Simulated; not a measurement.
**Single-point calculation, with input and output: C₃H₂B**

C₃H₂B, multiplicity 2, computed with UKS B3LYP-D4/def2-TZVPP.

The geometry comes from this level: PBE0-D4/def2-TZVP.

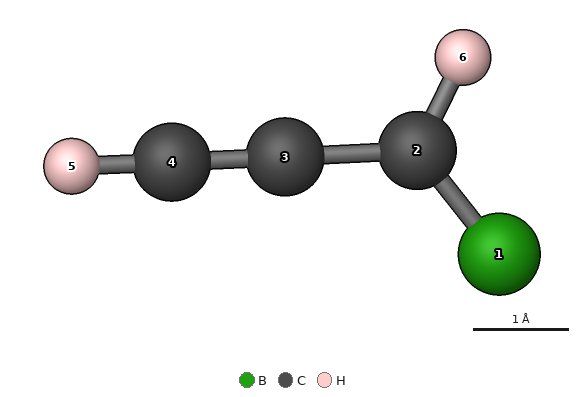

The structure as given in the input (ball-and-stick view, seen on its broad side; atoms are numbered from 1 in the order of the input). Bond lengths as drawn: B–C 1.40 Å, C–C 1.20 to 1.41 Å and C–H 1.06 to 1.09 Å.

The input
```yaml
crystal:
  periodic: [false, false, false]
  atoms:
    - {symbol: B, position_ang: [-0.531282, -2.216293, 0.947298]}
    - {symbol: C, position_ang: [-0.003709, -1.518690, -0.144419]}
    - {symbol: C, position_ang: [0.115646, -0.121701, -0.251778]}
    - {symbol: C, position_ang: [0.219035, 1.074996, -0.346297]}
    - {symbol: H, position_ang: [0.312461, 2.130915, -0.434580]}
    - {symbol: H, position_ang: [0.337773, -2.143675, -0.972349]}
basis:
  gaussian: {orbitals: def2-TZVPP}
magnetization: {spin_polarized: true, initial_magnetization: 1}
hamiltonian: {xc: {name: B3LYP}, dispersion: d4}
```

Run on 2 threads of Arm Neoverse V2, 23 GiB of memory available, shared host.

Launched with:
```bash
dft run in.yaml --threads 2 --pin off --events-out ev --progress --plain --max-ram 4352MiB
```

The program's output
```
Functional definition: B3LYP
  name "B3LYP"
  cite "Stephens, Devlin, Chabalowski & Frisch, J. Phys. Chem. 98, 11623 (1994) doi:10.1021/j100096a001"
  cite "Becke, Phys. Rev. A 38, 3098 (1988) doi:10.1103/PhysRevA.38.3098"
  cite "Lee, Yang & Parr, Phys. Rev. B 37, 785 (1988) doi:10.1103/PhysRevB.37.785"
  cite "Vosko, Wilk & Nusair, Can. J. Phys. 58, 1200 (1980) doi:10.1139/p80-159"
  parameter a0 = 0.2
  parameter ax = 0.72
  parameter ac = 0.81
  exchange = (1 - a0 - ax)*slater_x + ax*b88_x + a0*exact_x
  correlation = (1 - ac)*vwn_rpa_c + ac*lyp_c
827 factors; their error is unknown
mean field evaluation 1: about -3803.9810 eV, gradient 4.6e1 eV
mean field evaluation 2: about -3709.8819 eV, gradient 1.1e2 eV
mean field evaluation 4: about -3814.4215 eV, gradient 1.2e1 eV
mean field evaluation 8: about -3815.1392 eV, gradient 1.3e-1 eV
mean field evaluation 16: about -3815.1417 eV, gradient 5.5e-3 eV
mean field evaluation 32: about -3815.1417 eV, gradient 1.6e-5 eV
mean field -3815.14170865 eV, -140.2038717969 hartree, gradient 1.6e-5 eV, S^2 0.763684; 1 other end points of the search recorded, 0 dependent functions left out
reference -3815.14193831 eV, -140.2038802368 hartree; 13, 12 occupied and 139, 140 virtual orbitals, 827 factors
Total energy: -3815.31710789 eV, -140.2103176003 hartree
```

Key numbers

| quantity | value |
| --- | --- |
| outcome | converged |
| total energy | −3815.3171 eV |
| mean-field energy | −3815.1419 eV |
| dispersion energy | −0.1752 eV |
| ⟨S²⟩ | 0.764 |
| SCF solution under orbital rotations | stable |
| wall time | 4.8 s (CPU time 9.3 s) |
| peak memory | 0.29 GiB |
